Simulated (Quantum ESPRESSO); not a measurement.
# B K ELNES/XANES of Be2B (Fm-3m) from DFT, part 2 of 3

Aim: the near-edge shape at the B K edge of Be2B (Fm-3m), and what the core hole does to it.

Quantum ESPRESSO 7.5; X-ray absorption near-edge structure, plane-wave PAW LDA, one-electron final states by a Lanczos continued fraction.

So far. Step 2 (The field without a hole): The mesh shows no gap, so the system is treated as a metal and the core electron is put at the Fermi level (neutral cell). Step 3 (Spectrum without a core hole, B atom 1): Main maxima below 24 eV (height): 0.7 eV (0.84), 10.8 eV (1.28), 12.6 eV (1.51), 13.9 eV (2.24), 15.4 eV (2.62), 17.2 eV (1.37) and 19.8 eV (1.36). A K edge sees empty p states on the absorber.

## 6. The atom with a core hole

Level of this step: all-electron atom with a core hole and its PAW potential, LDA, scalar-relativistic (Quantum ESPRESSO).

The final state has one core electron fewer, so a PAW data set is made for an atom with that hole.

The input, B.lda-n-kjpaw-1sch.ld1.in:

```
&input
   title='B', zed=5., rel=1, iswitch=3, dft='PZ',
   config='1s1 2s2 2p1'
/
&inputp
   file_pseudopw='B.lda-n-kjpaw-1sch.UPF', author='',
   lpaw=.true.,
   pseudotype=3,
   lloc=-1,
   rcloc=1.2,
   which_augfun='PSQ',
   rmatch_augfun_nc=.true.,
   nlcc=.true.,
   new_core_ps=.true.,
   rcore=0.9,
   tm=.true.,
   zval=4,
   lgipaw_reconstruction=.true., use_paw_as_gipaw=.true.
/
4
2S  1  0  2.00  0.00  1.00  1.20  0.0
2S  1  0  0.00  3.00  1.00  1.20  0.0
2P  2  1  1.00  0.00  1.00  1.40  0.0
2P  2  1  0.00  1.50  1.00  1.40  0.0
```

Started as:

```console
$ ld1.x < B.lda-n-kjpaw-1sch.ld1.in > B.lda-n-kjpaw-1sch.ld1.out
```

The program printed:

```text
     [... banner and references ...]
PAW data will be used for GIPAW calculation
     --------------------------- All-electron run ----------------------------

     B
     scalar relativistic calculation

     atomic number is  5.00
     dft =PZ   lsd =0 sic =0 latt =0  beta=0.20 tr2=1.0E-14
     Exchange-correlation= PZ
                           (   1   1   0   0   0   0   0)
     mesh =1059 r(mesh) = 101.04461 a.u. xmin = -7.00 dx = 0.01250
     1 Ry =  13.60569312 eV, c = 137.03599908

     n l     nl                  e(Ry)          e(Ha)          e(eV)
     1 0     1S 1( 1.00)       -17.0535        -8.5268      -232.0250
     2 0     2S 1( 2.00)        -1.7293        -0.8647       -23.5289
     2 1     2P 1( 1.00)        -1.3076        -0.6538       -17.7905

     final scf error:  4.4E-15 reached in  26 iterations

     Etot =     -33.644647 Ry,     -16.822323 Ha,    -457.758739 eV

     Ekin =      33.384661 Ry,      16.692330 Ha,     454.221450 eV
     Encl =     -75.747312 Ry,     -37.873656 Ha,   -1030.594678 eV
     Eh   =      13.238966 Ry,       6.619483 Ha,     180.125302 eV
     Exc  =      -4.520961 Ry,      -2.260481 Ha,     -61.510813 eV

     normalization and overlap integrals

     s(1S/1S) =  1.000000  <r> =   0.3121  <r2> =    0.1312  r(max) =   0.2051
     s(1S/2S) = -0.000100
     s(2S/2S) =  1.000000  <r> =   1.5801  <r2> =    2.9664  r(max) =   1.2720
     s(2P/2P) =  1.000000  <r> =   1.4946  <r2> =    2.7870  r(max) =   1.1086

     ------------------------ End of All-electron run ------------------------

     --------------------- Generating PAW atomic setup --------------------

      Generating local potential from pseudized AE potential:
      Matching radius rcloc =   1.2000

[...]
(   1   1   0   0   0   0   0)
     mesh =1059 r(mesh) = 101.04461 a.u. xmin = -7.00 dx = 0.01250
     1 Ry =  13.60569312 eV, c = 137.03599908

     n l     nl                  e(Ry)          e(Ha)          e(eV)
[...]
final scf error:  4.4E-15 reached in  26 iterations

     Etot =     -33.644647 Ry,     -16.822323 Ha,    -457.758739 eV

     Ekin =      33.384661 Ry,      16.692330 Ha,     454.221450 eV
     Encl =     -75.747312 Ry,     -37.873656 Ha,   -1030.594678 eV
     Eh   =      13.238966 Ry,       6.619483 Ha,     180.125302 eV
     Exc  =      -4.520961 Ry,      -2.260481 Ha,     -61.510813 eV

     normalization and overlap integrals

     s(1S/1S) =  1.000000  <r> =   0.3121  <r2> =    0.1312  r(max) =   0.2051
     s(1S/2S) = -0.000100
     s(2S/2S) =  1.000000  <r> =   1.5801  <r2> =    2.9664  r(max) =   1.2720
     s(2P/2P) =  1.000000  <r> =   1.4946  <r2> =    2.7870  r(max) =   1.1086

     ------------------------ End of All-electron run ------------------------

     ---------------------- Testing the pseudopotential ----------------------

     B
     scalar relativistic calculation

     atomic number is  5.00   valence charge is  4.00
     dft = SLA  PZ   NOGX NOGC   lsd =0 sic =0 latt =0  beta=0.20 tr2=1.0E-14
     mesh =1059 r(mesh) = 101.04461 xmin = -7.00 dx = 0.01250

     n l     nl             e AE (Ry)        e PS (Ry)    De AE-PS (Ry)
     1 0     2S   1( 2.00)       -1.72934       -1.72935        0.00001
     2 1     2P   1( 1.00)       -1.30758       -1.30759        0.00001

     eps = 4.6E-15  iter =  3

     Etot =     -33.644647 Ry,     -16.822323 Ha,    -457.758739 eV
     Etotps =   -11.680804 Ry,      -5.840402 Ha,    -158.925428 eV

     Ekin =       9.799723 Ry,       4.899861 Ha,     133.332021 eV
     Encl =     -22.224941 Ry,     -11.112471 Ha,    -302.385734 eV
     Ehrt =       5.265375 Ry,       2.632687 Ha,      71.639073 eV
     Ecxc =      -4.520960 Ry,      -2.260480 Ha,     -61.510788 eV
     (Ecc =      -0.176193 Ry,      -0.088096 Ha,      -2.397224 eV)

     ---------------------- End of pseudopotential test ----------------------
```

Elapsed: 0.76 s, on 1 MPI rank of Intel Xeon Platinum 8488C (Sapphire Rapids), shared host; peak memory 0.13 GiB.

## 7. Supercell with XCH, B atom 1

The holes are 5.7 Å apart. The excited electron is kept in the cell, where it fills the lowest empty states and screens the hole.

The input, scf.in:

```
&control
   calculation='scf', prefix='x', pseudo_dir='../pp', outdir='tmp', tprnfor=.true.
/
&system
   ibrav=0, nat=18, ntyp=3, nbnd=27
   ecutwfc=57, ecutrho=350
   occupations='smearing', smearing='mv', degauss=0.015
/
&electrons
   conv_thr=1.8e-07, electron_maxstep=120
   mixing_beta=0.5
/
ATOMIC_SPECIES
B0 1.0 B.lda-n-kjpaw-1sch.UPF
B 1.0 B.lda-n-kjpaw.UPF
Be 1.0 Be.lda-n-kjpaw.UPF
CELL_PARAMETERS angstrom
  2.33500000 4.67000000 2.33500000
  4.67000000 -2.33500000 -2.33500000
  -2.33500000 4.67000000 -2.33500000
ATOMIC_POSITIONS crystal
B0   0.00000000 0.00000000 0.00000000
B    0.50000000 0.33333333 0.16666667
B    0.00000000 0.66666667 0.33333333
B    0.00000000 0.33333333 0.66666667
B    0.50000000 0.66666667 0.83333333
B    0.50000000 0.00000000 0.50000000
Be   0.12500000 0.00000000 0.62500000
Be   0.62500000 0.33333333 0.79166667
Be   0.12500000 0.66666667 0.95833333
Be   0.12500000 0.33333333 0.29166667
Be   0.62500000 0.66666667 0.45833333
Be   0.62500000 0.00000000 0.12500000
Be   0.37500000 0.00000000 0.87500000
Be   0.87500000 0.33333333 0.04166667
Be   0.37500000 0.66666667 0.20833333
Be   0.37500000 0.33333333 0.54166667
Be   0.87500000 0.66666667 0.70833333
Be   0.87500000 0.00000000 0.37500000
K_POINTS automatic
5 5 5 0 0 0
```

Started as:

```console
$ OMP_NUM_THREADS=1 mpirun --oversubscribe --bind-to none -np 4 pw.x -nk 4 -in scf.in > scf.out
```

The program printed:

```text
     [... banner and references ...]
[banner, memory and clock lines left out]
using ibrav=0 with symmetry is DISCOURAGED, use correct ibrav instead

     G-vector sticks info

     bravais-lattice index     =            0
     lattice parameter (alat)  =      10.8084  a.u.
     unit-cell volume          =    1030.9521 (a.u.)^3
     number of atoms/cell      =           18
     number of atomic types    =            3
     number of electrons       =        43.00
     number of Kohn-Sham states=           27
     kinetic-energy cutoff     =      57.0000  Ry
     charge density cutoff     =     350.0000  Ry
     scf convergence threshold =      1.8E-07
     mixing beta               =       0.5000
     number of iterations used =            8  plain     mixing
     Exchange-correlation= SLA  PZ   NOGX NOGC
                           (   1   1   0   0   0   0   0)

     celldm(1)=  10.808399  celldm(2)=   0.000000  celldm(3)=   0.000000
     celldm(4)=   0.000000  celldm(5)=   0.000000  celldm(6)=   0.000000

     crystal axes: (cart. coord. in units of alat)
               a(1) = (   0.408248   0.816497   0.408248 )
               a(2) = (   0.816497  -0.408248  -0.408248 )
               a(3) = (  -0.408248   0.816497  -0.408248 )

     reciprocal axes: (cart. coord. in units 2 pi/alat)
               b(1) = (  0.612372  0.612372  0.612372 )
               b(2) = (  0.816497  0.000000 -0.816497 )
               b(3) = ( -0.204124  0.612372 -1.020621 )

     ../pp/B.lda-n-kjpaw-1sch.UPF
     Pseudo is Projector augmented-wave + core cor, Zval =  4.0
     Shape of augmentation charge: PSQ
     Using radial grid of 1059 points,  4 beta functions with:
[...]
estimated scf accuracy    <       0.00000031 Ry

     iteration # 16     ecut=    57.00 Ry     beta= 0.50
     Davidson diagonalization with overlap
     ethr =  4.24E-10,  avg # of iterations =  2.4

     negative rho (up, down):  2.670E-05 0.000E+00

     End of self-consistent calculation

          k = 0.0000 0.0000 0.0000 (  7415 PWs)   bands (ev):

    -5.0014  -2.3143  -1.2771  -0.7937  -0.7416  -0.6909  -0.2711   0.6647
     1.0059   1.0929   1.3406   1.9966   2.3874   3.0435   3.3881   3.5893
     4.0558   4.5510   4.9988   6.3399   6.3526   8.3420   8.3866   8.4090
    10.3956  10.3958  10.3999

     [... bands of 38 further k-points ...]

     the Fermi energy is     6.0897 ev

!    total energy              =    -145.53056179 Ry
     total all-electron energy =      -632.010214 Ry
     estimated scf accuracy    <          1.1E-09 Ry
     smearing contrib. (-TS)   =       0.00046428 Ry
     internal energy E=F+TS    =    -145.53102607 Ry

     The total energy is F=E-TS. E is the sum of the following terms:
     one-electron contribution =      34.57360012 Ry
     hartree contribution      =       5.13363497 Ry
     xc contribution           =     -37.40565045 Ry
     ewald contribution        =     -76.13307353 Ry
     one-center paw contrib.   =     -71.69953719 Ry

     convergence has been achieved in  16 iterations

     negative rho (up, down):  2.670E-05 0.000E+00

     Forces acting on atoms (cartesian axes, Ry/au):

     atom    1 type  1   force =     0.00000000    0.00000000    0.00000000
     atom    2 type  2   force =     0.00051250    0.00000000   -0.00051250
     atom    3 type  2   force =     0.00093302    0.00000000   -0.00093302
[...]
atom   17 type  3   force =     0.01233516    0.01075696   -0.00796534
     atom   18 type  3   force =     0.01221987   -0.00634571    0.01221987

     Total force =     0.052836     Total SCF correction =     0.000013

     XML data file, charge density, pseudopotentials, collected wavefunctions
```

Elapsed: 69 s, on 4 MPI ranks; peak memory 0.19 GiB.

Energy with the hole: -8598.937 eV, cores included.

## 8. Spectrum with XCH, B atom 1

The Lanczos recursion gives the spectrum without computing empty bands; each polarisation needs a run of its own on the full k mesh. xe0 is set between filled and empty states, and states below it are cut, here at the Fermi level, which holds the excited electron. The file of filecore holds the core orbital, taken from the hole-free data set.

The input, xspectra.in:

```
&input_xspectra
   calculation='xanes_dipole', edge='K'
   prefix='x', outdir='tmp', xiabs=1, xe0=6.0897
   xonly_plot=.false., x_save_file='xanes.sav'
   xniter=3000, xcheck_conv=20, xerror=0.005
   xcoordcrys=.false., xepsilon(1)=1, xepsilon(2)=0, xepsilon(3)=0
/
&plot
   xnepoint=413, xemin=-10, xemax=45, terminator=.true., cut_occ_states=.true.
   xgamma=0.4
/
&pseudos
   filecore='../B.wfc'
/
&cut_occ
   cut_desmooth=0.1, cut_stepl=0.05, cut_stepu=0.05, cut_ierror=1e-5
/
6 6 6 0 0 0
```

xspectra_1.in, as its differences from xspectra.in of step 8:

```diff
@@ -5,3 +5,3 @@
    xniter=3000, xcheck_conv=20, xerror=0.005
-   xcoordcrys=.false., xepsilon(1)=1, xepsilon(2)=0, xepsilon(3)=0
+   xcoordcrys=.false., xepsilon(1)=0, xepsilon(2)=1, xepsilon(3)=0
 /
```

Started as:

```console
$ OMP_NUM_THREADS=1 mpirun --oversubscribe --bind-to none -np 4 xspectra.x -nk 4 -in xspectra.in > xspectra.out
```

The program printed:

```text
     [... banner and references ...]
Reading input_file

     calculation: xanes_dipole

     xepsilon  [cartesian coordinates]:   1.000000   0.000000   0.000000

     xonly_plot: FALSE
        => complete calculation: Lanczos + spectrum plot

     filecore (core-wavefunction file): ../B.wfc

     main plot parameters:
        cut_occ_states: TRUE
        gamma_mode:  constant
        -> using xgamma [eV]:  0.40
        xemin [eV]: -10.00
        xemax [eV]:  45.00
        xnepoint:  413
        xe0 [eV]:   6.089700 (energy zero read in input file)

     WARNING: variable ef_r is obsolete

                      Reading SCF save directory: x.save

     tmp/x.save/

     Exchange-correlation= PZ
                           (   1   1   0   0   0   0   0)

     G-vector sticks info

     negative rho (up, down):  2.670E-05 0.000E+00

                           Getting the Fermi energy

     From SCF save directory:
        ehomo [eV]:    6.4321 (highest occupied level)
        elumo [eV]:    6.4564 (lowest occupied level)
        ef    [eV]:    6.4321

     -> ef (in eV) will be written in x_save_file

                           Energy zero of the spectrum

     -> ef will NOT be used as energy zero of the spectrum
       (because xe0 read in input file)

     G-vector sticks info

     bravais-lattice index     =            0
     lattice parameter (alat)  =      10.8084  a.u.
     unit-cell volume          =    1030.9521 (a.u.)^3
     number of atoms/cell      =           18
     number of atomic types    =            3
     number of electrons       =        43.00
     number of Kohn-Sham states=           27
     kinetic-energy cutoff     =      57.0000  Ry
     charge density cutoff     =     350.0000  Ry
     Exchange-correlation= PZ
                           (   1   1   0   0   0   0   0)

     celldm(1)=  10.808399  celldm(2)=   0.000000  celldm(3)=   0.000000
     celldm(4)=   0.000000  celldm(5)=   0.000000  celldm(6)=   0.000000

     crystal axes: (cart. coord. in units of alat)
               a(1) = (   0.408248   0.816497   0.408248 )
               a(2) = (   0.816497  -0.408248  -0.408248 )
               a(3) = (  -0.408248   0.816497  -0.408248 )

     reciprocal axes: (cart. coord. in units 2 pi/alat)
               b(1) = (  0.612372  0.612372  0.612372 )
               b(2) = (  0.816497  0.000000 -0.816497 )
               b(3) = ( -0.204124  0.612372 -1.020621 )

     ../pp/B.lda-n-kjpaw-1sch.UPF
     Pseudo is Projector augmented-wave + core cor, Zval =  4.0
     Shape of augmentation charge: PSQ
     Using radial grid of 1059 points,  4 beta functions with:
                l(1) =   0
                l(2) =   0
                l(3) =   1
                l(4) =   1
     Q(r) pseudized with 0 coefficients

     ../pp/B.lda-n-kjpaw.UPF
     Pseudo is Projector augmented-wave + core cor, Zval =  3.0
     Shape of augmentation charge: PSQ
     Using radial grid of 1059 points,  4 beta functions with:
                l(1) =   0
                l(2) =   0
                l(3) =   1
                l(4) =   1
     Q(r) pseudized with 0 coefficients

     PseudoPot. #3 for Be:     Pseudo is Projector augmented-wave + core cor, Zval =  2.0

     atomic species   valence    mass     pseudopotential
     B0                4.00     1.00000     B ( 1.00)
     B                 3.00     1.00000     B ( 1.00)
     Be                2.00     1.00000     Be( 1.00)

      4 Sym. Ops., with inversion, found

   Cartesian axes

     site n.     atom                  positions (alat units)
         1        B0     tau(   1) = (   0.0000000   0.0000000   0.0000000  )
         2        B      tau(   2) = (   0.4082483   0.4082483   0.0000000  )
         3        B      tau(   3) = (   0.4082483  -0.0000000  -0.4082483  )
         4        B      tau(   4) = (  -0.0000000   0.4082483  -0.4082483  )
         5        B      tau(   5) = (   0.4082483   0.8164966  -0.4082483  )
         6        B      tau(   6) = (   0.0000000   0.8164966   0.0000000  )
[...]
16        Be     tau(  16) = (   0.2041241   0.6123724  -0.2041241  )
        17        Be     tau(  17) = (   0.6123724   1.0206207  -0.2041241  )
        18        Be     tau(  18) = (   0.2041241   1.0206207   0.2041241  )

     number of k points=   216  Marzari-Vanderbilt smearing, width (Ry)=  0.0150

     Number of k-points >= 100: set verbosity='high' to print them.

     Dense  grid:   113895 G-vectors     FFT dimensions: (  72,  72,  72)

     Smooth grid:    59757 G-vectors     FFT dimensions: (  54,  54,  54)

     The potential is recalculated from file :
     tmp/x.save/charge-density

     negative rho (up, down):  2.670E-05 0.000E+00
     Starting wfcs are   72 atomic wfcs
     Checking if some PAW data can be deallocated...

               Reading core wavefunction file for the absorbing atom

     ../B.wfc successfully read

                              Attributing the PAW radii
                     for the absorbing atom [units: Bohr radius]

        PAW proj 1: r_paw(l= 0)= 1.80  (1.5*r_cut)
        PAW proj 2: r_paw(l= 0)= 1.80  (1.5*r_cut)
        PAW proj 3: r_paw(l= 1)= 2.10  (1.5*r_cut)
        PAW proj 4: r_paw(l= 1)= 2.10  (1.5*r_cut)

        NB: The calculation will not necessary use all these r_paw values.
            - For a edge in the electric-dipole approximation,
              only the r_paw(l=1) values are used.
            - For a K edge in the electric-quadrupole approximation,
              only the r_paw(l=2) values are used.

            - For a L2 or L3 edge in the electric-quadrupole approximation,

              all projectors (s, p and d) are used.

                          Starting XANES calculation
                     in the electric dipole approximation

     Method of calculation based on the Lanczos recursion algorithm
        - STEP 1: Construction of a kpoint-dependent Lanczos basis,
          in which the Hamiltonian is tridiagonal (each 'iter'
          corresponds to the calculation of one more Lanczos vector)
        - STEP 2: Calculation of the cross-section as a continued fraction
          averaged over the k-points.

     ... Begin STEP 1 ...

        Radial transition matrix element(s) used in the calculation of the
        initial vector of the Lanczos basis (|tilde{phi}_abs> normalized)
        | For PAW proj. (l=1) #1: radial matrix element =   0.300745362
        | For PAW proj. (l=1) #2: radial matrix element =   0.371558985

NB: the    54 k-point are not all listed below because npool=  4
        |-------------------------------------------------------------
        ! k-point #     1:  ( 0.0000,  0.0000,  0.0000),  0.0093,   1
        |-------------------------------------------------------------
 okvan= T
        |   Norm of the initial Lanczos vector: 0.20578098E+00
        |   Estimated error at iter     20:   1.00488796
        |   Estimated error at iter     40:   0.41959697
        |   Estimated error at iter     60:   0.27696343
        |   Estimated error at iter     80:   0.22772866
        |   Estimated error at iter    100:   0.09457238
[...]
!   => CONVERGED at iter    340 with error=  0.00222583
        |-------------------------------------------------------------
        ! k-point #     2:  (-0.0340,  0.1021, -0.1701),  0.0093,   1
        |-------------------------------------------------------------
 okvan= T
        |   Norm of the initial Lanczos vector: 0.20578138E+00
[...]
!   => CONVERGED at iter    380 with error=  0.00442173
        |-------------------------------------------------------------
     [... 51 further k-points ...]
        ! k-point #    54:  ( 0.2041,  0.6124, -1.0206),  0.0093,   1
        |-------------------------------------------------------------
 okvan= T
        |   Norm of the initial Lanczos vector: 0.20578181E+00
[...]
|   Estimated error at iter    360:   0.01103899
        |   Estimated error at iter    380:   0.01173512
        |   Estimated error at iter    400:   0.01293932
        !   => CONVERGED at iter    420 with error=  0.00426195

     Results of STEP 1 successfully written in x_save_file
     x_save_file name:
     ->  xanes.sav
     x_save_file version:  2

     ... End STEP 1 ...

     ... Begin STEP 2 ...

     The spectrum is calculated using the following parameters:
        xe0 [eV]:    6.0897
        the occupied states are elimintate from the spectrum
        xemin [eV]: -10.00
        xemax [eV]:  45.00
        xnepoint:  413
        constant broadening parameter [eV]:    0.400
        Core level energy [eV]:  -188.0
         (from electron binding energy of neutral atoms in X-ray data booklet)

     Cross-section successfully written in xanes.dat

     ... End STEP 2 ...

                                END JOB XSpectra
```

The job ended after 6.1 min (4 MPI ranks; peak memory 0.14 GiB).

The B K spectrum, B atom 1, excited-electron core hole (neutral cell) (energy from the energy zero of the input (xe0, at the border of filled and empty states); intensity scaled to a mean of 1 over the first 20 eV; the points at xe0, where the cut of filled states can leave a spike, are interpolated):

| E (eV) | intensity |
| --- | --- |
| -2.0 | 0.04 |
| -0.5 | 0.19 |
| 1.0 | 0.53 |
| 2.5 | 0.19 |
| 4.0 | 0.23 |
| 5.5 | 1.00 |
| 7.0 | 0.97 |
| 8.5 | 1.47 |
| 10.0 | 1.98 |
| 11.5 | 1.77 |
| 13.0 | 1.73 |
| 14.5 | 1.35 |
| 16.0 | 0.63 |
| 17.5 | 0.59 |
| 19.0 | 0.70 |
| 20.5 | 0.27 |
| 22.0 | 0.29 |
| 23.5 | 0.61 |
| 25.0 | 0.69 |
| 26.5 | 0.50 |
| 28.0 | 0.35 |
| 29.5 | 0.33 |
| 31.0 | 0.45 |

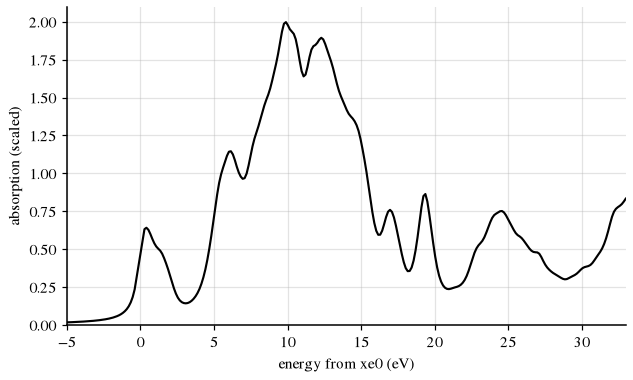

The B K edge, B atom 1, excited-electron core hole (neutral cell): main maxima at 6.2, 9.9 and 12.3 eV.

Main maxima below 24 eV (height): 0.4 eV (0.64), 6.2 eV (1.15), 9.9 eV (2.00), 12.3 eV (1.89), 17.0 eV (0.76) and 19.4 eV (0.86). 

The total-energy difference is 189.07 eV. One term is added: -5.56 eV, since the hole is spin-paired here and a spin-polarised one costs that much less in the free atom (computed apart). The photon energy is then 183.51 eV. The functional leaves an error in such absolute values: in the free atom LDA prices this hole 2.2 eV below PBE (computed apart), and PBE is itself good to a few eV.

[end of part 2 of 3]

[Banner, clock and machine lines of the logs are left out without a mark of their own.]

[Logs are printed without paths, hosts, clocks, repeated set-up lines and the standing remarks that a program may print on its own settings, such as how far it seeks lower states.]

[Hosts, paths, dates, database ids (printed as entryN), source tags and the programs' standing remarks are cut or masked in the printed files.]

[Lists of maxima count a maximum above −3 eV only where it reaches 4 % of the highest in the window and stands out from its surroundings by 2 % of it (1.5 % where it reaches 55 %); shoulders and weaker maxima are passed over, and of the rest the first, up to two pre-edge ones and the few strongest are named.]
